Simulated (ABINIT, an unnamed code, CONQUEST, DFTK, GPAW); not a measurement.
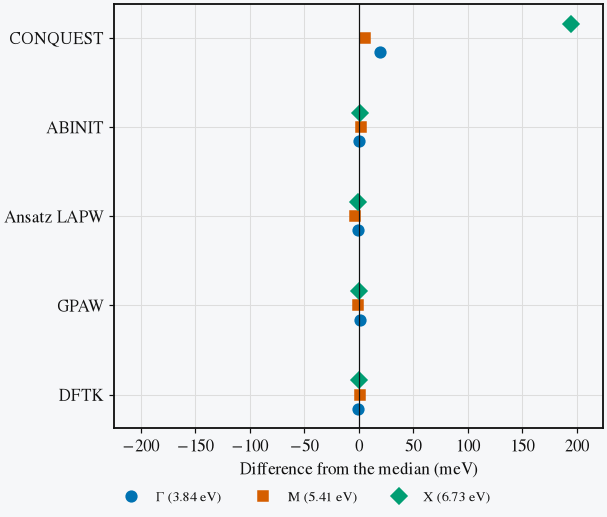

Lowest conduction level at each named k point, counted from the valence-band top at M, for CsCl-type NaCl, space group Pm-3m (No. 221), 2 atoms in the cell; cubic a = 3.502 Å. Five programs ran PBEsol (no spin polarisation, no spin-orbit coupling) on the same cell and 8×8×8 k mesh. The plot shows each result less the median of the plane-wave and all-electron runs, which the legend gives.

What spread should one expect between these programs?

The plane-wave and all-electron programs (DFTK, unnamed-code LAPW, ABINIT and GPAW) agree within 6 meV at these points; their potentials differ as well, also in the shells treated as valence. CONQUEST departs by up to +195 meV (at X).

| program | kind | valence electrons | Γ (eV) | M (eV) | X (eV) |
| --- | --- | --- | --- | --- | --- |
| DFTK | plane waves | 16 | 3.840 | 5.415 | 6.733 |
| GPAW | plane waves | 14 | 3.842 | 5.413 | 6.733 |
| unnamed-code LAPW | all-electron | – | 3.840 | 5.411 | 6.732 |
| ABINIT | plane waves | 16 | 3.841 | 5.416 | 6.734 |
| CONQUEST | local basis | 16 | 3.860 | 5.420 | 6.928 |

Settings. dojo.nc.sr.pbesol.v0_4_1.standard.upf (PBEsol), 1197 eV cutoff, Fermi-Dirac smearing of 0.05 eV (DFTK 0.8.2). PAW data sets generated in the run's folder for this functional, 800 eV cutoff, Fermi-Dirac smearing of 0.05 eV (GPAW). all-electron LAPW, Fermi-Dirac smearing of 0.05 eV (unnamed code). PseudoDojo NC SR PBEsol v0.4.1 standard, 1197 eV cutoff, Fermi-Dirac smearing of 0.05 eV (ABINIT). PseudoDojo NC PBEsol, DZP, grid cutoff 120 Ha, Fermi-Dirac smearing of 0.05 eV (CONQUEST 1.3).

LDA, GGA and most meta-GGA functionals understate gaps. The usual form of NaCl is rocksalt. CONQUEST: the basis of atomic orbitals isn't converged, which shifts gaps and empty levels.

Wall time: PBEsol single point in the unnamed code (2 atoms), 3.3 s on one thread. The hosts were shared with other jobs. The unnamed code was a development build.
